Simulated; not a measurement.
# Cu2Se (Fm-3m): following an unstable mode, part 3 of 3

Wanted: the energy along a soft mode of Cu2Se (Fm-3m) and the structure at the end.

DFT PBEsol, scalar-relativistic, plane waves, PAW; PAW set soft_1.

So far. Step 5 (Energy along the mode, all amplitudes (two of the runs …): The lowest of the steps tried is at 0.14 Å, 6.59 meV/atom below the parent; the bottom of the well need not coincide with a step. Step 7 (The new phase in its own primitive cell): The largest force component left is 0.19 meV/Å and the pressure is -0.001 GPa, within the tolerances set. The cell now holds 15.42 Å³/atom. The relaxed cell has a, b, c = 4.154, 5.171, 4.307 Å (conventional setting).

**8. Modes of the new phase, k-mesh 8×8×8**

A relaxed structure may still be a saddle point, so its zone-centre modes are computed. No field response is asked, since the mesh shows no gap.

The input, input.yaml:

```yaml
crystal:
  lattice:
    - [4.1544801469, 0.0, 0.0]
    - [0.0, 5.1712112407, 0.0]
    - [0.0, 0.0, 4.3068432826]
  atoms:
    - { symbol: Cu, position: [0.5, 0.2556049218, 0.1626235139] }
    - { symbol: Cu, position: [0.0, 0.7556049218, 0.8373764861] }
    - { symbol: Cu, position: [0.5, 0.7443950782, 0.1626235139] }
    - { symbol: Cu, position: [0.0, 0.2443950782, 0.8373764861] }
    - { symbol: Se, position: [0.0, 0.5, 0.322081669] }
    - { symbol: Se, position: [0.5, 0.0, 0.677918331] }
kpoints:
  mp_grid: { grid: [8, 8, 8] }
hamiltonian:
  xc: pbesol
  pseudopotentials: { kind: paw, paw: { folder: soft_1 }, xc_functional: pbe }
scf:
  occupations: { method: methfessel_paxton, width: 0.2 }
output:
  eigenvalues: true
phonons:
  method: dfpt
```

Run with:

```console
$ dft run input.yaml --threads 4 --pin off --max-ram 10240MiB --backend cpu --events-out ev --progress --plain --runs-dir out
```

Numbers of over 12 decimals in the logs are rounded to 6 here.

The log of the run:

```text
zone centre: on kpoints.mp_grid the ground state, and the responses unless they are solved on pairs of k-points, stand on 170 of the mesh's 512 k-points, reduced under 2 symmetry operations, with k and −k counted as one. Each operation leaves every solved displacement unchanged or reverses it
[...]
Crystal: 6 atoms, lattice volume = 92.527 Å³
Basis set: ecut = 420 eV, 1787 PW (Γ), exchange–correlation on 60×72×60 points (8 copies of the dense FFT grid, shifted against one another)
Bands: 65, of which v1, the nominal top of the filled ones, is band 54 counted from 1 (53 counted from 0)
Symmetry: 8 space group operations
k-points: 170 of 512 (irreducible under 2 space group operations, time reversal used)
[...]
SCF iter   1: F=—  HF=-37204.518581 eV  |F-HF|=—  |Δ(HF+E_count)|=         —  Δρ=5.18e-2  dr2=3.11e0  ethr=3.10e-3  ⟨swp⟩=5.2  Hψ=34431  notcnv=0  defer=5
[...]
SCF iter  15: F=-37203.607230 eV  HF=-37203.607230 eV  |F-HF|=7.28e-12  |Δ(HF+E_count)|=    0.00e0  S|Δr|=    0.00e0  Δρ=6.84e-8  dr2=3.49e-12  ethr=1.00e-12  ⟨swp⟩=10.6  Hψ=59710  notcnv=0
SCF 1 converged in 15 iterations: F = -37203.607230 eV  dr2 = 3.49e-12
[...]
DFPT response loops at Γ: preconditioner auto → Kerker (q_TF=auto, 2.800 Å⁻¹) (partly filled bands, converged f_vac=0.063); β = 1.00, the filter's whole step (`scf.mixing.beta` (0.50) is not read by the response loops under this deck's `scf.mixing.preconditioner`; to damp them name `kerker` or `kerker_dos`, under which they read `scf.mixing.beta`, and type it under 1.00, their step now; both keys bind the ground state too); Broyden in place of MSR1
SCF converged after 15 iterations
[...]
Free energy (F): -37203.607230 eV
[...]
Internal energy: -37203.608431 eV  (E = F + TS)
E sigma→0 (E₀):  -37203.607530 eV
Entropy (-TS):   0.001201 eV (0.200 meV/atom)
Fermi energy:    13.327388 eV
[...]
--- Band table (eV; the first three rows and the last of 170) ---
  k-point 0: bands = [... 50 lower, 11.8413, 11.8417, 12.6359, 13.3685, 13.4102, 13.7494, 15.0553, 16.6646, ... 7 higher]
  k-point 1: bands = [... 50 lower, 11.8234, 11.9374, 12.8498, 13.1454, 13.3178, 14.2882, 15.0517, 16.7976, ... 7 higher]
  k-point 2: bands = [... 50 lower, 11.4915, 11.7892, 12.6505, 13.1705, 13.9252, 14.7870, 15.6055, 16.6578, ... 7 higher]
  k-point 169: bands = [... 50 lower, 11.1363, 11.1363, 11.3381, 11.3381, 16.4338, 16.4338, 18.3691, 18.3691, ... 7 higher]
--- Phonons (Γ-DFPT): 6 representative perturbations + reference, on 170 of 512 k-points (Σ response iterations 27) ---
  k mesh reduced under 2 symmetry operations, with k and −k counted as one. Each operation leaves every solved displacement unchanged or reverses it
  ASR residual: 5.685e-5 → 0.000e0 eV/Å²; symmetrization residual: 5.258e-5 eV/Å²
  ASR residual per site (eV/Å²): 1.90e-5 1.90e-5 1.90e-5 1.90e-5 5.68e-5 5.68e-5
  Γ frequencies (cm⁻¹): 0.00 0.00 0.00 41.35 41.56 55.15 89.88 93.66 105.16 123.56 130.43 139.67 160.90 171.47 175.08 191.08 200.00 205.24
  non-analytic LO–TO correction: not included (Born effective charges unavailable; polar crystals: no LO–TO splitting at Γ)
```

It took 5.1 min on 4 threads of Arm Neoverse V1, shared host; peak memory 3 GiB; 20 min of CPU time.

This step gave:

| Quantity | Value |
| --- | --- |
| sum-rule residual before enforcement | 5.68e-5 eV/Å² |
| point group | mmm |
| highest optical mode at the zone centre (no LO-TO term) | 205.2 cm⁻¹ |
| lowest optical zone-centre mode | 41.35 cm⁻¹ |

Patterns of degenerate modes are one choice out of their space. Modes at Γ, with each element's share of the kinetic energy:

```csv
mode,frequency (cm⁻¹),symmetry,Cu %,Se %
1,0.0,acoustic,62,38
2,0.0,acoustic,62,38
3,0.0,acoustic,62,38
4,41.4,B3g,100,0
5,41.6,B2u,70,30
6,55.1,Au,100,0
7,89.9,B3u,38,62
8,93.7,B2g,33,67
9,105.2,Ag,78,22
10,123.6,B2u,68,32
11,130.4,B1u,58,42
12,139.7,B3g,100,0
13,160.9,B3g,0,100
14,171.5,Ag,89,11
15,175.1,B1g,100,0
16,191.1,Ag,33,67
17,200.0,B1u,80,20
18,205.2,B2g,67,33
```

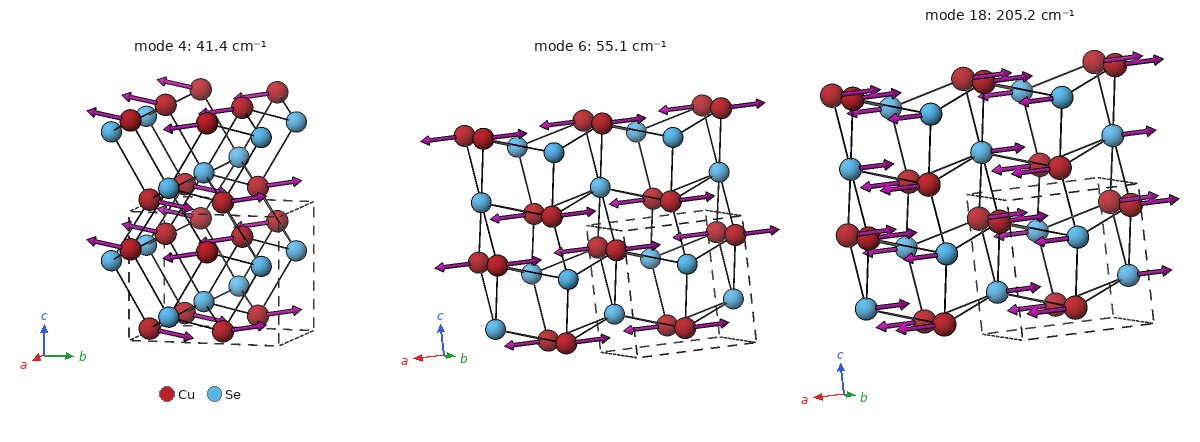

Displacement patterns of modes 4, 6 and 18 at Γ; arrows are exaggerated. 2×1×2 cells are drawn. Some periodic images of atoms are drawn too.

Before it was imposed, the acoustic sum rule was missed by 5.7e-5 eV/Å². Small misses are needed for a sound result but don't prove that mesh and cutoff are converged. The lowest optical mode is real, 41.4 cm⁻¹.

**9. Results**

```
unstable mode of the parent                                                      : q = (0, -0.5, -0.5), 64i cm⁻¹
depth at the lowest point sampled                                                : 6.59 meV/atom
largest atomic shift at that point                                               : 0.14 Å
space group reached (within 0.01 Å)                                              : Pmmn
energy gained over the parent (first relaxation, on the mesh of the frozen mode) : 42.8 meV/atom
volume per atom, phase reached                                                   : 15.4 Å³
lowest optical zone-centre mode, phase reached                                   : 41.4 cm⁻¹
highest optical mode at the zone centre (no LO-TO term), phase reached           : 205 cm⁻¹
```

Along this mode the structure falls into Pmmn, 42.8 meV/atom below the parent. At the parent's cell the well is 6.587 meV/atom deep on the steps tried, with its lowest point at a shift of 0.14 Å. Relaxing atoms and cell changes the gain by +36.23 meV/atom against the lowest step (energies at zero smearing). Most of the total comes from this relaxation. The new phase has no imaginary mode at the zone centre of its cell; other wavevectors were not checked. Of the 3 patterns followed to their end from this parent, this one reaches the lowest energy. Each path keeps the symmetry of its pattern, so a lower phase may lie along a pattern not tried. With no gap, or one that is small against the smearing, the frequencies hang on the k mesh and the smearing, most of all near Kohn anomalies. The PAW files were made for PBE and serve the other functionals too.

[Logs are printed without paths, hosts, clocks, repeated set-up lines and the standing remarks that a program may print on its own settings, such as how far it seeks lower states.]

[Hosts, paths, dates, database ids (printed as entryN), source tags and the programs' standing remarks are cut or masked in the printed files.]
